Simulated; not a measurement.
# B2W (100): surface energy and levels

The task, for B2W: relax the bulk, then compute energy, relaxation and work function or band edges of the (100) face.

Program: an electronic-structure code. Level of theory: DFT PBE, scalar-relativistic, plane waves, PAW. These are calculated values, not measurements.

2 further runs of the same task are left out: 2 that didn't finish.

## (1) The structure to begin with

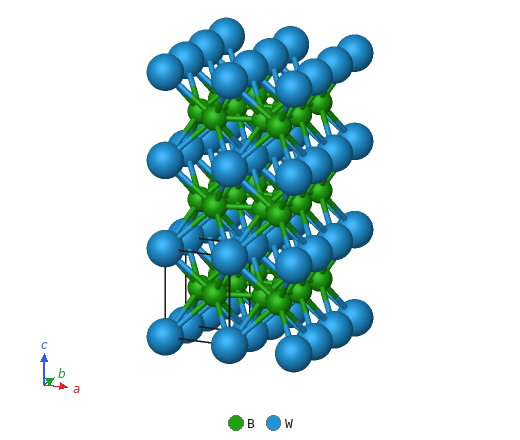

Start, viewed slightly off an axis; boron green, tungsten blue. 2×3×3 cells are drawn. Atoms on the faces are drawn again on the opposite ones.

As a file:

```cif
data_structure
_symmetry_space_group_name_H-M 'P6/mmm'
_symmetry_Int_Tables_number 191
_cell_length_a 3.0200
_cell_length_b 3.0200
_cell_length_c 3.0500
_cell_angle_alpha 90.000
_cell_angle_beta 90.000
_cell_angle_gamma 120.000
_cell_volume 24.09
loop_
_atom_site_label
_atom_site_type_symbol
_atom_site_symmetry_multiplicity
_atom_site_Wyckoff_symbol
_atom_site_fract_x
_atom_site_fract_y
_atom_site_fract_z
_atom_site_occupancy
B1 B 2 d 0.33333 0.66667 0.50000 1
W1 W 1 a 0.00000 0.00000 0.00000 1
```

Source of the structure: the Crystallography Open Database.

## (2) Probe: one point at the start

Contents of input.yaml:

```yaml
crystal:
  lattice:
    - [3.0199996719, 0.0, 0.0]
    - [-1.509999836, 2.6153964353, 0.0]
    - [0.0, 0.0, 3.049998234]
  atoms:
    - { symbol: B, position: [0.3333333333, 0.6666666667, 0.5] }
    - { symbol: B, position: [0.6666666667, 0.3333333333, 0.5] }
    - { symbol: W, position: [0.0, 0.0, 0.0] }
basis:
  ecutwfc: 420
kpoints:
  mp_grid: { grid: [9, 9, 6] }
hamiltonian:
  xc: pbe
scf:
  occupations: { method: gaussian, width: 0.1 }
output:
  forces: true
  stress: true
  eigenvalues: true
```

The run is started by

```bash
$ dft run input.yaml --threads 2 --pin off --max-ram 5632MiB --backend cpu --events-out ev --progress --plain --runs-dir out
```

The log of the run (excerpt; [...] marks lines left out):

```text
[...]
SCF converged after 6 iterations
Free energy (F): -10696.555179 eV
[...]
E sigma→0 (E₀):  -10696.552003 eV
Entropy (-TS):   -0.006351 eV (-2.117 meV/atom)
Fermi energy:    22.910684 eV
[...]
--- Forces (eV/Å), atoms counted from 1 ---
  atom   1  B     -0.00000000     0.00000000    -0.00000000
  atom   2  B      0.00000000    -0.00000000     0.00000000
  atom   3  W     -0.00000000     0.00000000     0.00000000
[...]
--- Stress (GPa, compression-positive) ---
       32.370206      -0.000000       0.000000
       -0.000000      32.370206      -0.000000
        0.000000      -0.000000      47.798307
  P = ⅓ Tr σ = 37.5129 GPa (375.129 kbar)
--- Band table (eV; the first three rows and the last of 48) ---
  k-point 0: bands = ["-52.1692", "-16.5653", "-16.2788", "-16.2788", "6.1019", "16.6064", "16.6064", "16.7174", "19.1432", "23.3038", "23.3038", "26.2657", "26.2657", "26.3539"]
[...]
```

Run time: 0.73 s. Hardware: 2 threads of Arm Neoverse V1, shared host; peak memory 0.28 GiB.

The probe gives pressure 37.5 GPa, largest force 0.00 eV/Å, gap on this mesh none (metal). With stress or forces this large, a rough relaxation on a coarse mesh goes ahead of the careful one.

## (3) Coarse relaxation

Changes to input.yaml since step 2:

```diff
@@ -21 +21,6 @@
   eigenvalues: true
+relax:
+  adjacent_minimum: "off"
+  f_tol: 0.05
+  max_steps: 80
+  cell: { stress_tol: 0.5 }
```

The run is started by

```bash
$ dft run input.yaml --threads 2 --pin off --max-ram 5632MiB --backend cpu --events-out ev --progress --plain --runs-dir out
```

The log of the run:

```text
Warning: RAYON_NUM_THREADS=2 ignored (pool sized by the plan → 2); use --threads N
Engine: dft, aarch64-unknown-linux-gnu
Pseudopotentials: kind: paw
Pseudopotential: B, paw, valence charge 3, recommended cutoff 420 eV (normal), B.paw
Pseudopotential: W, paw, valence charge 14, recommended cutoff 420 eV (normal), W.paw
Functional definition: PBE
  parameter kappa = 0.804
  parameter beta = 0.06672455060314922
  exchange = pbe_x(kappa = kappa, mu = beta*pi^2/3)
  correlation = pbe_c(beta = beta)
Crystal: 3 atoms, lattice volume = 24.090 Å³
Basis set: ecut = 420 eV, 467 PW (Γ), exchange–correlation on 48×48×48 points (8 copies of the dense FFT grid, shifted against one another)
Bands: 14, of which v1, the nominal top of the filled ones, is band 10 counted from 1 (9 counted from 0)
Symmetry: 24 space group operations
Space group: P6/mmm (ITA 191), of the structure as read, at distance tolerance 2.9e-5 Å
k-points: 48 of 486
Non-local potential: B, projectors of the file, l = 0: 2, l = 1: 2, l = 2: 1
Non-local potential: W, projectors of the file, l = 0: 3, l = 1: 2, l = 2: 2, l = 3: 1
PAW form: soft (Blöchl's): semilocal exchange-correlation on the pseudo side does not see the compensation charge
PAW one-centre angular grid: B, 110 points (default); XC on 64 Gauss nodes
PAW one-centre angular grid: W, 590 points (default); XC on 64 Gauss nodes
Initial density: superposition of atomic densities (neutral atoms: chi_scale 0, normalization atom), corrected by the library's trained network
Initial wavefunctions: pseudopotential atomic-orbital guess
Functional: x = pbe(κ = 0.804, μ = 0.2195149727645171), c = pbe(β = 0.06672455060314922)
SCF iter   1: F=—  HF=-10696.555037 eV  |F-HF|=—  |Δ(HF+E_count)|=         —  Δρ=3.14e-3  dr2=1.08e-3  ethr=1.77e-3  ⟨swp⟩=5.3  Hψ=3750  notcnv=0
preconditioner: auto → none  [insulator: Δε(μ)=0.122 eV  Ē_g=10.447 eV  σ=0.100 eV  W_gap=0.60  n_scr=8 (ndim 8)  ℏωp=26.2 eV  f_vac=0.000  D(μ)=1.25/eV (n_scr^D=8)  ε∞_Penn≈7.3]
SCF iter   2: F=—  HF=-10696.555081 eV  |F-HF|=—  |Δ(HF+E_count)|=   4.34e-5  Δρ=1.50e-3  dr2=1.71e-4  ethr=5.38e-6  ⟨swp⟩=1.3  Hψ=1134  notcnv=0
SCF iter   3: F=—  HF=-10696.555168 eV  |F-HF|=—  |Δ(HF+E_count)|=   8.79e-5  Δρ=2.77e-4  dr2=6.04e-6  ethr=8.53e-7  ⟨swp⟩=1.9  Hψ=958  notcnv=0
SCF iter   4: F=—  HF=-10696.555179 eV  |F-HF|=—  |Δ(HF+E_count)|=   1.02e-5  Δρ=3.35e-5  dr2=9.47e-8  ethr=3.02e-8  ⟨swp⟩=2.6  Hψ=972  notcnv=0
iter 5 did not close the SCF: its close was put off for the readings that it lacked (scf_convergence_deferred on its scf_iter line)
SCF iter   5: F=-10696.555179 eV  HF=-10696.555179 eV  |F-HF|=5.38e-10  |Δ(HF+E_count)|=   6.86e-8  Δρ=3.73e-6  dr2=1.01e-9  ethr=4.73e-10  ⟨swp⟩=2.3  Hψ=1005  notcnv=0
SCF iter   6: F=-10696.555179 eV  HF=-10696.555179 eV  |F-HF|=3.64e-12  |Δ(HF+E_count)|=  9.08e-10  Δρ=5.00e-7  dr2=2.29e-11  ethr=5.06e-12  ⟨swp⟩=2.0  Hψ=2127  notcnv=0
SCF 1 converged in 6 iterations: F = -10696.555179 eV  dr2 = 2.29e-11
relax step   1: F+E_penalty+E_count = -10696.55517873 eV  Δ(F+E_penalty+E_count) = +0.000e0 eV  max|allowed force component| = 2.776e-16 eV/Å  Δτ_max = 0.0000 Å  P = +37.513 GPa  Ω = 24.090 Å³  (6 SCF iters, dr2 threshold 1.00e-7 eV, accepted)
Crystal: 3 atoms, lattice volume = 26.023 Å³
Basis set: ecut = 420 eV, 503 PW (Γ), exchange–correlation on 48×48×48 points (8 copies of the dense FFT grid, shifted against one another)
Initial density: handed on by an earlier stage of this run
Initial wavefunctions: those handed on with the density
iter 1 solved again at ethr=3.93e-4 eV; its pass at ethr=3.10e-3 eV (dr2=7.87e-2 eV) is discarded
SCF iter   1: F=—  HF=-10696.867086 eV  |F-HF|=—  |Δ(HF+E_count)|=         —  Δρ=1.28e-2  dr2=8.01e-2  ethr=3.93e-4  ⟨swp⟩=1.0  Hψ=4477  notcnv=0
preconditioner: auto → none  [metal: Δε(μ)=0.081 eV  Ē_g=9.686 eV  σ=0.100 eV  W_gap=0.38  n_scr=8 (ndim 8)  ℏωp=25.2 eV  f_vac=0.000  D(μ)=1.73/eV (n_scr^D=20)]
SCF iter   2: F=—  HF=-10696.848503 eV  |F-HF|=—  |Δ(HF+E_count)|=   1.86e-2  Δρ=4.90e-3  dr2=8.96e-3  ethr=3.93e-4  ⟨swp⟩=2.1  Hψ=860  notcnv=0
SCF iter   3: F=—  HF=-10696.846069 eV  |F-HF|=—  |Δ(HF+E_count)|=   2.43e-3  Δρ=7.43e-4  dr2=1.32e-4  ethr=4.48e-5  ⟨swp⟩=2.2  Hψ=905  notcnv=0
SCF iter   4: F=—  HF=-10696.846044 eV  |F-HF|=—  |Δ(HF+E_count)|=   2.49e-5  Δρ=2.36e-4  dr2=4.59e-6  ethr=6.58e-7  ⟨swp⟩=2.3  Hψ=971  notcnv=0
iter 5 did not close the SCF: its close was put off for the readings that it lacked (scf_convergence_deferred on its scf_iter line)
SCF iter   5: F=-10696.846046 eV  HF=-10696.846046 eV  |F-HF|=1.79e-8  |Δ(HF+E_count)|=   1.56e-6  Δρ=2.41e-5  dr2=4.52e-8  ethr=2.30e-8  ⟨swp⟩=1.6  Hψ=884  notcnv=0
SCF iter   6: F=-10696.846046 eV  HF=-10696.846046 eV  |F-HF|=1.49e-10  |Δ(HF+E_count)|=   2.66e-8  Δρ=2.36e-6  dr2=3.33e-10  ethr=2.26e-10  ⟨swp⟩=2.3  Hψ=2341  notcnv=0
SCF 2 converged in 6 iterations: F = -10696.846046 eV  dr2 = 3.33e-10
relax step   2: F+E_penalty+E_count = -10696.84604586 eV  Δ(F+E_penalty+E_count) = -2.909e-1 eV  max|allowed force component| = 1.049e-16 eV/Å  Δτ_max = 0.0000 Å  P = +5.840 GPa  Ω = 26.023 Å³  energy of the carried Pulay correction = -2.952e-3 eV  (6 SCF iters, dr2 threshold 3.00e-7 eV, accepted)
Crystal: 3 atoms, lattice volume = 26.507 Å³
Basis set: ecut = 420 eV, 527 PW (Γ), exchange–correlation on 48×48×48 points (8 copies of the dense FFT grid, shifted against one another)
iter 1 solved again at ethr=1.00e-5 eV; its pass at ethr=3.10e-3 eV (dr2=2.00e-3 eV) is discarded
SCF iter   1: F=—  HF=-10696.884518 eV  |F-HF|=—  |Δ(HF+E_count)|=         —  Δρ=3.34e-3  dr2=2.11e-3  ethr=1.00e-5  ⟨swp⟩=1.9  Hψ=4406  notcnv=0
preconditioner: auto → none  [metal: Δε(μ)=0.058 eV  Ē_g=9.538 eV  σ=0.100 eV  W_gap=0.32  n_scr=8 (ndim 8)  ℏωp=25.0 eV  f_vac=0.000  D(μ)=1.56/eV (n_scr^D=20)]
SCF iter   2: F=—  HF=-10696.884198 eV  |F-HF|=—  |Δ(HF+E_count)|=   3.20e-4  Δρ=1.65e-3  dr2=3.21e-4  ethr=1.00e-5  ⟨swp⟩=1.1  Hψ=699  notcnv=0
SCF iter   3: F=—  HF=-10696.884169 eV  |F-HF|=—  |Δ(HF+E_count)|=   2.96e-5  Δρ=2.45e-4  dr2=1.11e-5  ethr=1.60e-6  ⟨swp⟩=1.2  Hψ=703  notcnv=0
SCF iter   4: F=—  HF=-10696.884165 eV  |F-HF|=—  |Δ(HF+E_count)|=   3.36e-6  Δρ=3.56e-5  dr2=1.60e-7  ethr=5.57e-8  ⟨swp⟩=2.4  Hψ=944  notcnv=0
iter 5 did not close the SCF: its close was put off for the readings that it lacked (scf_convergence_deferred on its scf_iter line)
SCF iter   5: F=-10696.884165 eV  HF=-10696.884165 eV  |F-HF|=1.22e-9  |Δ(HF+E_count)|=   2.29e-8  Δρ=6.29e-6  dr2=2.76e-9  ethr=7.98e-10  ⟨swp⟩=2.4  Hψ=1004  notcnv=0
SCF iter   6: F=-10696.884165 eV  HF=-10696.884165 eV  |F-HF|=0.00e0  |Δ(HF+E_count)|=   1.51e-9  Δρ=3.29e-7  dr2=1.42e-11  ethr=1.38e-11  ⟨swp⟩=1.1  Hψ=1994  notcnv=0
SCF 3 converged in 6 iterations: F = -10696.884165 eV  dr2 = 1.42e-11
relax step   3: F+E_penalty+E_count = -10696.88416522 eV  Δ(F+E_penalty+E_count) = -3.812e-2 eV  max|allowed force component| = 1.604e-16 eV/Å  Δτ_max = 0.0000 Å  P = -0.026 GPa  Ω = 26.507 Å³  energy of the carried Pulay correction = -3.579e-3 eV  (6 SCF iters, dr2 threshold 3.00e-7 eV, accepted)
Crystal: 3 atoms, lattice volume = 26.607 Å³
iter 1 solved again at ethr=1.66e-5 eV; its pass at ethr=3.10e-3 eV (dr2=3.32e-3 eV) is discarded
SCF iter   1: F=—  HF=-10696.898123 eV  |F-HF|=—  |Δ(HF+E_count)|=         —  Δρ=5.21e-3  dr2=3.34e-3  ethr=1.66e-5  ⟨swp⟩=1.7  Hψ=4366  notcnv=0
preconditioner: auto → none  [metal: Δε(μ)=0.032 eV  Ē_g=9.487 eV  σ=0.100 eV  W_gap=0.17  n_scr=8 (ndim 8)  ℏωp=24.9 eV  f_vac=0.000  D(μ)=1.83/eV (n_scr^D=20)]
SCF iter   2: F=—  HF=-10696.897620 eV  |F-HF|=—  |Δ(HF+E_count)|=   5.03e-4  Δρ=2.45e-3  dr2=6.22e-4  ethr=1.66e-5  ⟨swp⟩=1.0  Hψ=672  notcnv=0
SCF iter   3: F=—  HF=-10696.897546 eV  |F-HF|=—  |Δ(HF+E_count)|=   7.44e-5  Δρ=2.00e-4  dr2=9.16e-6  ethr=3.11e-6  ⟨swp⟩=1.0  Hψ=672  notcnv=0
SCF iter   4: F=—  HF=-10696.897544 eV  |F-HF|=—  |Δ(HF+E_count)|=   1.55e-6  Δρ=4.50e-5  dr2=2.02e-7  ethr=4.58e-8  ⟨swp⟩=2.0  Hψ=957  notcnv=0
iter 5 did not close the SCF: its close was put off for the readings that it lacked (scf_convergence_deferred on its scf_iter line)
SCF iter   5: F=-10696.897544 eV  HF=-10696.897544 eV  |F-HF|=1.26e-9  |Δ(HF+E_count)|=   6.90e-8  Δρ=5.81e-6  dr2=2.95e-9  ethr=1.01e-9  ⟨swp⟩=2.3  Hψ=978  notcnv=0
SCF iter   6: F=-10696.897544 eV  HF=-10696.897544 eV  |F-HF|=9.09e-12  |Δ(HF+E_count)|=   1.77e-9  Δρ=2.97e-7  dr2=1.09e-11  ethr=1.47e-11  ⟨swp⟩=1.4  Hψ=2071  notcnv=0
SCF 4 converged in 6 iterations: F = -10696.897544 eV  dr2 = 1.09e-11
relax step   4: F+E_penalty+E_count = -10696.89754412 eV  Δ(F+E_penalty+E_count) = -1.338e-2 eV  max|allowed force component| = 2.159e-16 eV/Å  Δτ_max = 0.0000 Å  P = -0.582 GPa  Ω = 26.607 Å³  energy of the carried Pulay correction = -3.618e-3 eV  (6 SCF iters, dr2 threshold 3.00e-7 eV, accepted)
Crystal: 3 atoms, lattice volume = 26.569 Å³
iter 1 solved again at ethr=3.46e-6 eV; its pass at ethr=3.10e-3 eV (dr2=6.92e-4 eV) is discarded
SCF iter   1: F=—  HF=-10696.898412 eV  |F-HF|=—  |Δ(HF+E_count)|=         —  Δρ=1.87e-3  dr2=7.30e-4  ethr=3.46e-6  ⟨swp⟩=2.0  Hψ=4221  notcnv=0
preconditioner: auto → none  [metal: Δε(μ)=0.081 eV  Ē_g=9.499 eV  σ=0.100 eV  W_gap=0.41  n_scr=8 (ndim 8)  ℏωp=25.0 eV  f_vac=0.000  D(μ)=1.70/eV (n_scr^D=20)]
SCF iter   2: F=—  HF=-10696.898272 eV  |F-HF|=—  |Δ(HF+E_count)|=   1.40e-4  Δρ=7.94e-4  dr2=1.04e-4  ethr=3.46e-6  ⟨swp⟩=1.4  Hψ=714  notcnv=0
SCF iter   3: F=—  HF=-10696.898250 eV  |F-HF|=—  |Δ(HF+E_count)|=   2.23e-5  Δρ=1.06e-4  dr2=2.50e-6  ethr=5.19e-7  ⟨swp⟩=1.5  Hψ=756  notcnv=0
iter 4 did not close the SCF: its close was put off for the readings that it lacked (scf_convergence_deferred on its scf_iter line)
SCF iter   4: F=-10696.898249 eV  HF=-10696.898249 eV  |F-HF|=9.08e-9  |Δ(HF+E_count)|=   7.53e-7  Δρ=2.01e-5  dr2=5.50e-8  ethr=1.25e-8  ⟨swp⟩=2.3  Hψ=1013  notcnv=0
iter 5 did not close the SCF: its close was put off for the readings that it lacked (scf_convergence_deferred on its scf_iter line)
SCF iter   5: F=-10696.898249 eV  HF=-10696.898249 eV  |F-HF|=4.11e-10  |Δ(HF+E_count)|=   1.05e-8  Δρ=4.68e-6  dr2=2.16e-9  ethr=2.75e-10  ⟨swp⟩=2.4  Hψ=951  notcnv=0
SCF iter   6: F=-10696.898249 eV  HF=-10696.898249 eV  |F-HF|=7.28e-12  |Δ(HF+E_count)|=  9.59e-10  Δρ=5.83e-7  dr2=4.17e-11  ethr=1.08e-11  ⟨swp⟩=1.3  Hψ=1984  notcnv=0
SCF 5 converged in 6 iterations: F = -10696.898249 eV  dr2 = 4.17e-11
relax step   5: F+E_penalty+E_count = -10696.89824931 eV  Δ(F+E_penalty+E_count) = -7.052e-4 eV  max|allowed force component| = 4.318e-17 eV/Å  Δτ_max = 0.0000 Å  P = +0.095 GPa  Ω = 26.569 Å³  energy of the carried Pulay correction = -3.531e-3 eV  (6 SCF iters, dr2 threshold 3.00e-7 eV, accepted)
Initial wavefunctions: pseudopotential atomic-orbital guess (no wavefunctions were taken with the density)
iter 1 solved again at ethr=8.00e-8 eV; its pass at ethr=3.10e-3 eV (dr2=1.60e-5 eV) is discarded
SCF iter   1: F=—  HF=-10696.905381 eV  |F-HF|=—  |Δ(HF+E_count)|=         —  Δρ=5.01e-4  dr2=7.79e-6  ethr=8.00e-8  ⟨swp⟩=2.8  Hψ=5164  notcnv=0
preconditioner: auto → none  [metal: Δε(μ)=0.083 eV  Ē_g=9.494 eV  σ=0.100 eV  W_gap=0.42  n_scr=8 (ndim 8)  ℏωp=25.0 eV  f_vac=0.000  D(μ)=1.70/eV (n_scr^D=20)]
SCF iter   2: F=—  HF=-10696.905412 eV  |F-HF|=—  |Δ(HF+E_count)|=   3.16e-5  Δρ=2.55e-4  dr2=1.69e-6  ethr=3.89e-8  ⟨swp⟩=2.1  Hψ=851  notcnv=0
SCF iter   3: F=—  HF=-10696.905423 eV  |F-HF|=—  |Δ(HF+E_count)|=   1.10e-5  Δρ=1.69e-5  dr2=1.27e-8  ethr=8.47e-9  ⟨swp⟩=2.0  Hψ=947  notcnv=0
iter 4 did not close the SCF: its close was put off for the readings that it lacked (scf_convergence_deferred on its scf_iter line)
SCF iter   4: F=-10696.905424 eV  HF=-10696.905424 eV  |F-HF|=5.77e-10  |Δ(HF+E_count)|=   4.18e-8  Δρ=1.74e-6  dr2=8.22e-10  ethr=6.34e-11  ⟨swp⟩=2.0  Hψ=988  notcnv=0
iter 5 did not close the SCF: its close was put off for the readings that it lacked (scf_convergence_deferred on its scf_iter line)
SCF iter   5: F=-10696.905424 eV  HF=-10696.905424 eV  |F-HF|=1.82e-12  |Δ(HF+E_count)|=  2.38e-10  Δρ=4.17e-7  dr2=1.44e-11  ethr=4.11e-12  ⟨swp⟩=2.5  Hψ=1067  notcnv=0
SCF iter   6: F=-10696.905424 eV  HF=-10696.905424 eV  |F-HF|=7.28e-12  |Δ(HF+E_count)|=    0.00e0  Δρ=5.90e-8  dr2=3.77e-13  ethr=1.00e-12  ⟨swp⟩=1.9  Hψ=1649  notcnv=0
SCF 6 converged in 6 iterations: F = -10696.905424 eV  dr2 = 3.77e-13
relax step   6: F+E_penalty+E_count = -10696.90542350 eV  Δ(F+E_penalty+E_count) = -7.174e-3 eV  max|allowed force component| = 1.850e-17 eV/Å  Δτ_max = 0.0000 Å  P = +0.335 GPa  Ω = 26.569 Å³  stress off target by 3.90e-1 GPa  SCF on the basis re-selected at this cell (its energy is not comparable with the rows above)  (6 SCF iters)
basis re-selected at this cell: Δ(F+E_penalty+E_count) = -7.174e-3 eV, ΔP = +0.240 GPa vs the last step (what re-selecting the basis moved, of the pressure what is left beyond the Pulay correction that the steps carried, after the strain that the cell walked since its last selection, with what the two solves' SCF thresholds leave and, on support functions, any second-order correction that the steps lacked; it is no measure of the basis error at this ecutwfc). This SCF's stress stands 3.90e-1 GPa from its target on what of the cell is left free (relax.cell.stress_tol is 5.00e-1 GPa) and its largest allowed force component is 1.85e-17 eV/Å (relax.f_tol is 5.00e-2 eV/Å): within both
SCF converged after 6 iterations
Free energy (F): -10696.905424 eV
Harris-Foulkes:  -10696.905424 eV  (|F-HF|=7.28e-12)
Internal energy: -10696.896940 eV  (E = F + TS)
E sigma→0 (E₀):  -10696.901182 eV
Entropy (-TS):   -0.008483 eV (-2.828 meV/atom)
Fermi energy:    20.350821 eV
--- Per-component energies (eV) ---
  E_band       = -56.133356
  E_kinetic    = 555.798123
  E_local      = -700.407349  (includes V_loc(G=0)·N_el)
  E_nonlocal   = 22.616148
  E_hartree    = 257.764093
  E_xc         = -333.758049
  E_vxc        = -318.516970  (∫ρ·V_xc dr)
  E_paw        = -8720.193776  (= ΣΔE_a)
  E_vpaw       = -131.151458  (= ΣTr[D̂ρ^β])
  E_aug_tail   = -0.000051  (compensation charges beyond the density's cutoff)
  E_ewald      = -1778.716079
  E_smearing   = -0.008483  (= −TS)
  E_closure    = 0.000000  (closes the sum)
  Σ components = -10696.905424   (vs F -10696.905424, Δ=0.00e0)
--- Forces (eV/Å), atoms counted from 1 ---
  atom   1  B      0.00000000    -0.00000000     0.00000000
  atom   2  B      0.00000000    -0.00000000     0.00000000
  atom   3  W     -0.00000000    -0.00000000     0.00000000
  max |Σ_I F_I| component: 5.55e-17 eV/Å
--- Stress (GPa, compression-positive) ---
        0.307495      -0.000000       0.000000
       -0.000000       0.307495      -0.000000
        0.000000      -0.000000       0.389537
  P = ⅓ Tr σ = 0.3348 GPa (3.348 kbar)
--- Band table (eV; the first three rows and the last of 48) ---
  k-point 0: bands = ["-54.6096", "-18.9683", "-18.6358", "-18.6358", "4.6177", "14.7448", "15.6383", "15.6383", "15.9258", "20.8989", "20.8989", "22.6495", "22.6495", "24.6933"]
  k-point 1: bands = ["-54.6086", "-19.0077", "-18.6329", "-18.6329", "5.0448", "13.1766", "15.9442", "15.9442", "17.1809", "19.8806", "19.8806", "21.8286", "21.8286", "25.3768"]
  k-point 2: bands = ["-54.6066", "-19.0857", "-18.6271", "-18.6271", "6.1746", "11.0444", "16.8443", "16.8443", "18.6671", "18.6929", "18.6929", "20.0719", "20.0719", "25.1645"]
  k-point 47: bands = ["-54.5652", "-19.0135", "-19.0135", "-19.0012", "9.5850", "9.5850", "13.1165", "15.0468", "15.0468", "21.4675", "23.5976", "24.4202", "24.4202", "24.8907"]
--- Relaxed structure (5 steps of the walk, 5 accepted, 1 SCFs on fresh bases) ---
  F+E_penalty+E_count = -10696.90542350 eV   max|allowed force component| = 1.850e-17 eV/Å   (the final SCF, on the basis selected at the relaxed cell)
  cell:  # Å, volume = 26.5689 Å³
    - [3.0119960981878187, 2.8791031652507095e-11, -2.6851679052871676e-34]
    - [-1.505998049118843, 2.608465137115864, 2.460590383495702e-33]
    - [5.423680966646053e-34, 2.5730705210904813e-33, 3.381689278493511]
  atoms:
    - { symbol: B, position: [0.3333333333333333, 0.6666666666666666, 0.49999999999999994] }
    - { symbol: B, position: [0.6666666666666666, 0.3333333333333333, 0.49999999999999994] }
    - { symbol: W, position: [-6.407200429940356e-34, 8.182018348785839e-36, -1.782538651411932e-34] }
```

Run time: 4.5 s. Hardware: 2 threads of Arm Neoverse V1, shared host; peak memory 0.3 GiB.

Relaxation path:

```
step  E - E(step 1) (eV/cell)  largest force component (eV/Å)  pressure (GPa)  volume (Å³)
   1                   0.0000                          0.0000           37.51        24.09
   2                  -0.2909                          0.0000            5.84        26.02
   3                  -0.3290                          0.0000           -0.03        26.51
   4                  -0.3424                          0.0000           -0.58        26.61
   5                  -0.3431                          0.0000            0.10        26.57
   6                  -0.3502                          0.0000            0.33        26.57
```

Step 1 is the start. Step 6 repeats the geometry before it on a plane-wave basis chosen anew for that cell, so its energy need not be comparable with the rows above.

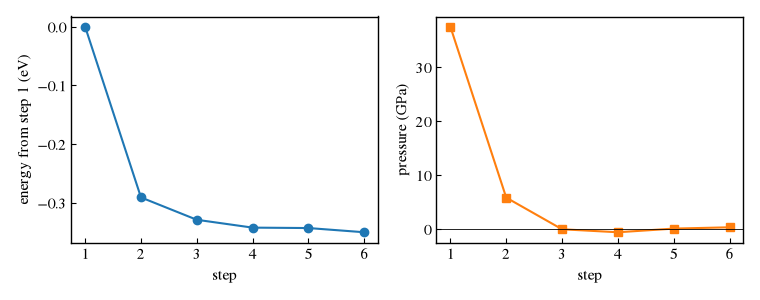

Energy and pressure along the relaxation.

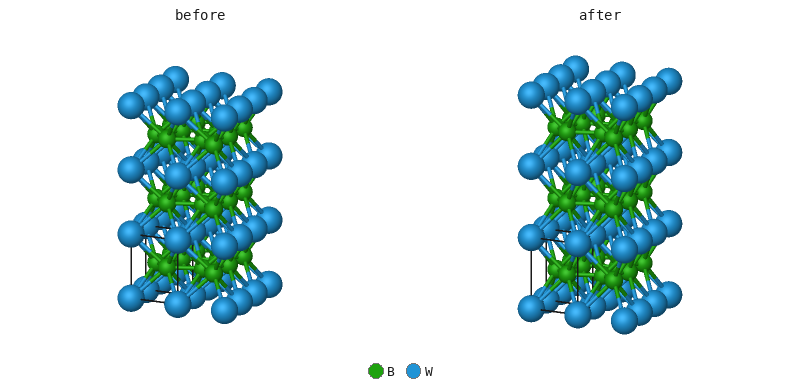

The structure before (left) and after (right) the relaxation, drawn at the same scale.

|  | before | after | change |
| --- | --- | --- | --- |
| a (Å) | 3.020 | 3.012 | -0.3 % |
| b (Å) | 3.020 | 3.012 | -0.3 % |
| c (Å) | 3.050 | 3.382 | +10.9 % |
| volume (Å³/atom) | 8.03 | 8.86 | +10.3 % |
| shortest distance (Å) | 1.744 | 1.739 | -0.3 % |
| space group (0.01 Å) | P6/mmm | P6/mmm | same |

The run keeps the 24 symmetry operations of the start, so it could not have lowered the symmetry.

(Continued in part 2 of 3.)
